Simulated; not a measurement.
# In₂O₃: single-point calculation

The run: single-point calculation of In₂O₃ (R-3c, 10 atoms in the cell). Method and program: DFT PBE, scalar-relativistic, plane waves, PAW, no spin polarisation.

The structure derives from an entry of the Crystallography Open Database. Figures and captions count atoms from 1; the log counts them from 0 in places.

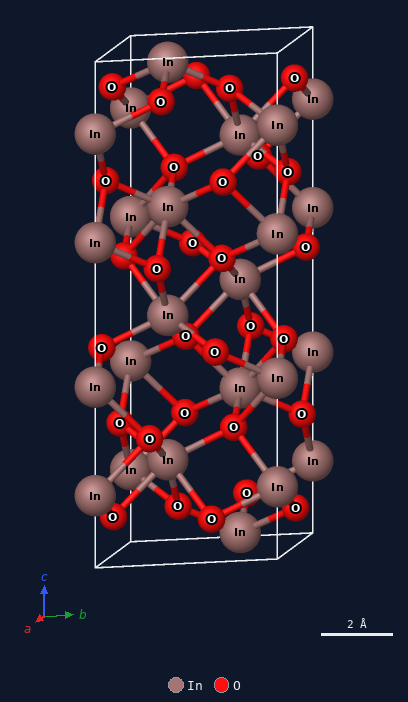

The input geometry (ball-and-stick view of the cell 3 times as large as that of the calculation, set on its symmetry axes, seen slightly off an axis).

Input file:
```yaml
crystal:
  lattice:
    - [2.7435, 1.5839604635, 4.8366666667]
    - [-2.7435, 1.5839604635, 4.8366666667]
    - [0.0, -3.167920927, 4.8366666667]
  atoms:
    - { symbol: In, position: [0.35731, 0.35731, 0.35731] }
    - { symbol: In, position: [0.14269, 0.14269, 0.14269] }
    - { symbol: In, position: [0.64269, 0.64269, 0.64269] }
    - { symbol: In, position: [0.85731, 0.85731, 0.85731] }
    - { symbol: O, position: [0.548, 0.952, 0.25] }
    - { symbol: O, position: [0.25, 0.548, 0.952] }
    - { symbol: O, position: [0.952, 0.25, 0.548] }
    - { symbol: O, position: [0.452, 0.048, 0.75] }
    - { symbol: O, position: [0.75, 0.452, 0.048] }
    - { symbol: O, position: [0.048, 0.75, 0.452] }
basis:
  ecutwfc: 420
kpoints:
  mp_grid: { grid: [6, 6, 6] }
hamiltonian:
  xc: pbe
scf:
  occupations: { method: gaussian, width: 0.1 }
output:
  forces: true
  stress: true
  eigenvalues: true
```

Machine: 4 threads of Intel Xeon (Granite Rapids), 176 GiB of memory available, shared host.

Command:
```bash
dft run input.yaml --threads 4 --pin off --max-ram 9216MiB --backend cpu --events-out ev --progress --plain --runs-dir out
```

What the program printed:
```
Engine: dft, x86_64-unknown-linux-gnu
Pseudopotentials: kind: paw
Pseudopotential: In, paw, valence charge 13, recommended cutoff 420 eV (normal), In.paw
Pseudopotential: O, paw, valence charge 6, recommended cutoff 420 eV (normal), O.paw
Functional definition: PBE
  parameter kappa = 0.804
  parameter beta = 0.06672455060314922
  exchange = pbe_x(kappa = kappa, mu = beta*pi^2/3)
  correlation = pbe_c(beta = beta)
Crystal: 10 atoms, lattice volume = 126.109 Å³
Basis set: ecut = 420 eV, 2453 PW (Γ), exchange–correlation on 80×80×80 points (8 copies of the dense FFT grid, shifted against one another)
Bands: 54, of which v1, the nominal top of the filled ones, is band 44 counted from 1 (43 counted from 0)
Symmetry: 12 space group operations
Space group: R-3c (ITA 167), of the structure as read, at distance tolerance 5.0e-5 Å
k-points: 32 of 216
Non-local potential: In, projectors of the file, l = 0: 2, l = 1: 2, l = 2: 2, l = 3: 2
Non-local potential: O, projectors of the file, l = 0: 2, l = 1: 2, l = 2: 1
PAW form: soft (Blöchl's): semilocal exchange-correlation on the pseudo side does not see the compensation charge
PAW one-centre angular grid: In, 590 points (default); XC on 64 Gauss nodes
PAW one-centre angular grid: O, 110 points (default); XC on 64 Gauss nodes
Initial density: superposition of atomic densities (neutral atoms: chi_scale 0, normalization atom), corrected by the library's trained network
Initial wavefunctions: pseudopotential atomic-orbital guess
Functional: x = pbe(κ = 0.804, μ = 0.2195149727645171), c = pbe(β = 0.06672455060314922)
SCF iter   1: F=—  HF=-25796.295057 eV  |F-HF|=—  |Δ(HF+E_count)|=         —  Δρ=9.62e-4  dr2=4.11e-4  ethr=1.77e-3  ⟨swp⟩=5.8  Hψ=6935  notcnv=0  defer=29
preconditioner: auto → Resta (q_TF=auto, 2.569 Å⁻¹)  ε∞=4.6  [insulator: Δε(μ)=1.298 eV  Ē_g=16.390 eV  σ=0.100 eV  W_gap=1.00  n_scr=32 (ndim 8)  ℏωp=31.0 eV  f_vac=0.019  D(μ)=0.00/eV (n_scr^D=0)  ε∞_Penn≈4.6]
SCF iter   2: F=—  HF=-25796.295722 eV  |F-HF|=—  |Δ(HF+E_count)|=   6.66e-4  Δρ=5.23e-4  dr2=8.74e-5  ethr=4.67e-7  ⟨swp⟩=2.6  Hψ=3731  notcnv=0  defer=39
SCF iter   3: F=—  HF=-25796.296072 eV  |F-HF|=—  |Δ(HF+E_count)|=   3.50e-4  Δρ=2.15e-4  dr2=2.40e-5  ethr=9.93e-8  ⟨swp⟩=2.0  Hψ=2155  notcnv=0  defer=5
automatic band count: iteration 3 solves 52 bands in place of 54: the levels show a gap, and the empty bands left out lie too high to hold charge; the band table lists the bands solved (type scf.n_extra_bands for more)
SCF iter   4: F=—  HF=-25796.296134 eV  |F-HF|=—  |Δ(HF+E_count)|=   6.17e-5  Δρ=3.30e-5  dr2=1.54e-6  ethr=2.73e-8  ⟨swp⟩=2.7  Hψ=2987  notcnv=0  defer=5
SCF iter   5: F=—  HF=-25796.296135 eV  |F-HF|=—  |Δ(HF+E_count)|=   1.07e-6  Δρ=9.61e-6  dr2=1.25e-7  ethr=1.75e-9  ⟨swp⟩=3.0  Hψ=3342  notcnv=0  defer=5
SCF iter   6: F=-25796.296135 eV  HF=-25796.296135 eV  |F-HF|=9.45e-9  |Δ(HF+E_count)|=   1.20e-7  Δρ=3.29e-6  dr2=1.23e-8  ethr=1.14e-10  ⟨swp⟩=8.1  Hψ=6556  notcnv=0
SCF 1 converged in 6 iterations: F = -25796.296135 eV  dr2 = 1.23e-8
  greatest PAW one-centre occupation: 0.990 electrons in one spin orbital (limit 2), on the In atom at site 2 (counted from 0), in its partial waves of l = 2
SCF converged after 6 iterations
Free energy (F): -25796.296135 eV
Harris-Foulkes:  -25796.296135 eV  (|F-HF|=9.45e-9)
Internal energy: -25796.296135 eV  (E = F + TS)
E sigma→0 (E₀):  -25796.296135 eV
Fermi energy:    9.654654 eV
--- Per-component energies (eV) ---
  E_band       = 41.041331
  E_kinetic    = 2036.798175
  E_local      = -5861.424703  (includes V_loc(G=0)·N_el)
  E_nonlocal   = 1775.040104
  E_hartree    = 2256.544159
  E_xc         = -1298.895912
  E_vxc        = -957.462183  (∫ρ·V_xc dr)
  E_paw        = -17593.263145  (= ΣΔE_a)
  E_vpaw       = -1465.012744  (= ΣTr[D̂ρ^β])
  E_aug_tail   = 0.014555  (compensation charges beyond the density's cutoff)
  E_ewald      = -7111.109369
  E_smearing   = -0.000000  (= −TS)
  E_closure    = -0.000000  (closes the sum)
  Σ components = -25796.296135   (vs F -25796.296135, Δ=0.00e0)
--- Forces (eV/Å), atoms counted from 1 ---
  atom   1  In     0.00000000     0.00000000     0.02001575
  atom   2  In     0.00000000     0.00000000    -0.02001575
  atom   3  In    -0.00000000     0.00000000    -0.02001575
  atom   4  In    -0.00000000    -0.00000000     0.02001575
  atom   5  O     -0.12590204    -0.00000000    -0.00000000
  atom   6  O      0.06295102    -0.10903436    -0.00000000
  atom   7  O      0.06295102     0.10903436    -0.00000000
  atom   8  O      0.12590204     0.00000000     0.00000000
  atom   9  O     -0.06295102     0.10903436     0.00000000
  atom  10  O     -0.06295102    -0.10903436     0.00000000
  max |Σ_I F_I| component: 2.78e-17 eV/Å
--- Stress (GPa, compression-positive) ---
        8.914204       0.000000       0.000000
        0.000000       8.914204      -0.000000
        0.000000      -0.000000       7.511290
  P = ⅓ Tr σ = 8.4466 GPa (84.466 kbar)
--- Band table (eV; the first three rows and the last of 32) ---
  k-point 0: bands = ["-8.6457", "-7.7670", "-7.7670", "-7.5435", "-7.5435", "-7.4448", "-3.3348", "-3.3348", "-3.1786", "-3.1786", "-3.1728", "-3.0472", "-3.0194", "-3.0194", "-2.9728", "-2.9728", "-2.9185", "-2.9185", "-2.8110", "-2.7997", "-2.7997", "-2.7908", "-2.4953", "-2.4953", "-1.7771", "-1.7771", "3.3391", "3.7197", "4.9533", "4.9533", "5.6944", "5.9711", "6.3586", "6.3586", "6.4899", "8.2233", "8.2233", "8.5240", "8.6206", "8.6206", "8.7273", "8.7273", "8.9534", "8.9534", "10.2974", "14.6120", "15.3063", "16.3629", "18.2205", "18.2460", "18.2460", "18.5510"]
  k-point 1: bands = ["-8.5684", "-7.7575", "-7.7515", "-7.6091", "-7.5605", "-7.4756", "-3.3159", "-3.3045", "-3.2004", "-3.1855", "-3.1520", "-3.0626", "-3.0076", "-3.0049", "-2.9907", "-2.9748", "-2.9319", "-2.9181", "-2.8242", "-2.7990", "-2.7973", "-2.7229", "-2.5232", "-2.4800", "-1.8963", "-1.8154", "3.4580", "3.7032", "4.6279", "5.3326", "5.4941", "6.1683", "6.4537", "6.7592", "6.9415", "7.4614", "8.0996", "8.1554", "8.5003", "8.5054", "8.7291", "8.7931", "8.7987", "8.9403", "11.1737", "14.9208", "15.1624", "16.0799", "17.1998", "17.8155", "18.5905", "18.6786"]
  k-point 2: bands = ["-8.3586", "-7.8054", "-7.7214", "-7.7057", "-7.6065", "-7.5463", "-3.2903", "-3.2521", "-3.1947", "-3.1741", "-3.1294", "-3.0819", "-3.0422", "-3.0211", "-2.9859", "-2.9788", "-2.9264", "-2.9029", "-2.8636", "-2.8015", "-2.7916", "-2.6359", "-2.5014", "-2.4347", "-2.1294", "-1.9529", "3.7169", "3.9377", "4.1945", "5.3805", "5.9082", "6.3160", "6.4921", "6.9334", "7.3213", "7.4691", "7.7302", "7.8011", "8.3349", "8.3627", "8.3905", "8.4628", "8.8575", "8.9948", "12.6006", "14.9279", "15.0632", "15.3643", "16.8690", "17.4449", "18.3730", "19.0795"]
  k-point 31: bands = ["-8.0835", "-8.0835", "-7.6581", "-7.6581", "-7.6581", "-7.6581", "-3.2280", "-3.2280", "-3.2147", "-3.2147", "-3.2147", "-3.2147", "-3.0408", "-3.0408", "-3.0408", "-3.0408", "-2.8160", "-2.8160", "-2.8160", "-2.8160", "-2.6991", "-2.6991", "-2.2243", "-2.2243", "-2.2243", "-2.2243", "3.9808", "3.9808", "5.4039", "5.4039", "6.0768", "6.0768", "6.0768", "6.0768", "6.9791", "6.9791", "7.9034", "7.9034", "7.9034", "7.9034", "8.8052", "8.8052", "8.8052", "8.8052", "13.4378", "13.4378", "16.2229", "16.2229", "17.3407", "17.3407", "18.8149", "18.8149"]
```

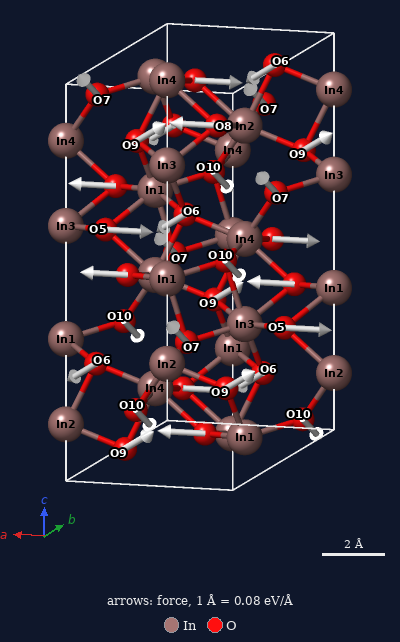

Forces on the atoms as white arrows (ball-and-stick view of the cell 3 times as large as that of the calculation, set on its symmetry axes, seen at an oblique angle; atoms are numbered from 1 in the order of the input). The largest act on all 6 O atoms (0.13 eV/Å). The geometry is not a stationary point of this energy.

Results in brief:

- outcome: converged
- space group (tolerance 0.01 Å): R-3c (167)
- electrons treated: 88
- free energy: −25796.2961 eV
- Fermi energy: 9.655 eV
- gap on the k-point mesh: 1.30 eV
- pressure: 8.45 GPa
- largest force (length of the vector): 0.126 eV/Å
- wall time: 2.8 s (CPU time 9.8 s)
- peak memory: 0.6 GiB

Notes:

The cell is under a pressure of 8.4 GPa at this level, so it is not at its equilibrium volume.
